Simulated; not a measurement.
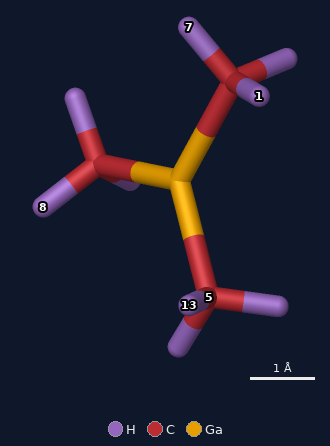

The structure as given in the input (stick view, seen at a tilt; atoms are numbered from 1 in the order of the input). Sticks mark near contacts.

**C3H9Ga: single-point calculation**

C3H9Ga, computed with RKS PBE0-D4/def2-TZVPP.

The geometry comes from this level: PBE0-D4/def2-TZVP.

**Log**
```
Functional definition: PBE0
  name "PBE0"
  cite "Adamo & Barone, J. Chem. Phys. 110, 6158 (1999) doi:10.1063/1.478522"
  cite "Perdew, Burke & Ernzerhof, Phys. Rev. Lett. 77, 3865 (1996) doi:10.1103/PhysRevLett.77.3865"
  parent pbe
  parameter a = 0.25
  parameter kappa = 0.804
  parameter beta = 0.06672455060314922
  exchange = (1 - a)*pbe_x(kappa = kappa, mu = beta*pi^2/3) + a*exact_x
  correlation = pbe_c(beta = beta)
1484 factors; their error is unknown
mean field evaluation 1: about -55610.6330 eV, gradient 8.6e1 eV
mean field evaluation 2: about -55605.8637 eV, gradient 9.5e1 eV
mean field evaluation 4: about -55626.3063 eV, gradient 4.1e0 eV
mean field evaluation 8: about -55626.3276 eV, gradient 9.4e-2 eV
mean field -55626.50319937 eV, -2044.2362875789 hartree, gradient 8.2e-5 eV, S^2 0.000000; 0 other end points of the search recorded, 0 dependent functions left out
reference -55626.50323540 eV, -2044.2362889029 hartree; 29, 29 occupied and 238, 238 virtual orbitals, 1484 factors
Total energy: -55626.69305470 eV, -2044.2432646333 hartree
```

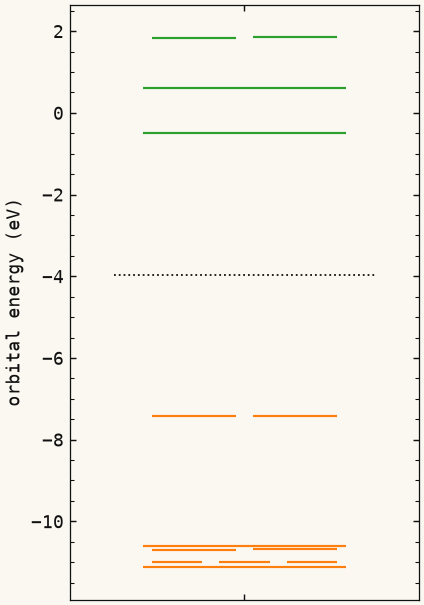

Orbital energies near the frontier; the dotted line parts filled from empty levels, and levels within 0.02 eV of each other stand side by side. Highest filled −7.42 eV, lowest empty −0.50 eV, 6.92 eV apart.

This output came from the following input.

**Input**
```yaml
crystal:
  periodic: [false, false, false]
  atoms:
    - {symbol: H, position_ang: [0.321546, -1.801581, 1.890867]}
    - {symbol: C, position_ang: [-0.389436, -1.718243, 1.066888]}
    - {symbol: Ga, position_ang: [-0.718826, 0.157563, 0.540457]}
    - {symbol: C, position_ang: [-1.496748, 0.574338, -1.226931]}
    - {symbol: C, position_ang: [-0.308027, 1.612197, 1.813050]}
    - {symbol: H, position_ang: [-1.330862, -2.170802, 1.396815]}
    - {symbol: H, position_ang: [-0.028070, -2.314551, 0.225863]}
    - {symbol: H, position_ang: [-1.001707, 1.435623, -1.682674]}
    - {symbol: H, position_ang: [-1.446408, -0.267738, -1.919109]}
    - {symbol: H, position_ang: [-2.551030, 0.844755, -1.105035]}
    - {symbol: H, position_ang: [-0.598458, 2.596038, 1.441442]}
    - {symbol: H, position_ang: [-0.813371, 1.438356, 2.767538]}
    - {symbol: H, position_ang: [0.765228, 1.629798, 2.026666]}
basis:
  gaussian: {orbitals: def2-TZVPP}
hamiltonian: {xc: pbe0, dispersion: d4}
output: {orbitals: {seedname: orbitals}}
```

Run as:
```bash
dft run in.yaml --threads 4 --pin off --events-out ev --progress --plain --max-ram 66560MiB --backend cpu
```

**Key numbers**

```tsv
quantity	value
outcome	converged
total energy	−55626.6931 eV
mean-field energy	−55626.5032 eV
dispersion energy	−0.1898 eV
SCF solution under orbital rotations	stable
HOMO	−7.42 eV
LUMO	−0.50 eV
hardware	4 CPU threads, shared host
wall time	2.6 s (CPU time 9.4 s)
peak memory	0.9 GiB
```

Hardware used: 4 threads of AMD EPYC 7R13. The machine was shared, and the program was a development build.
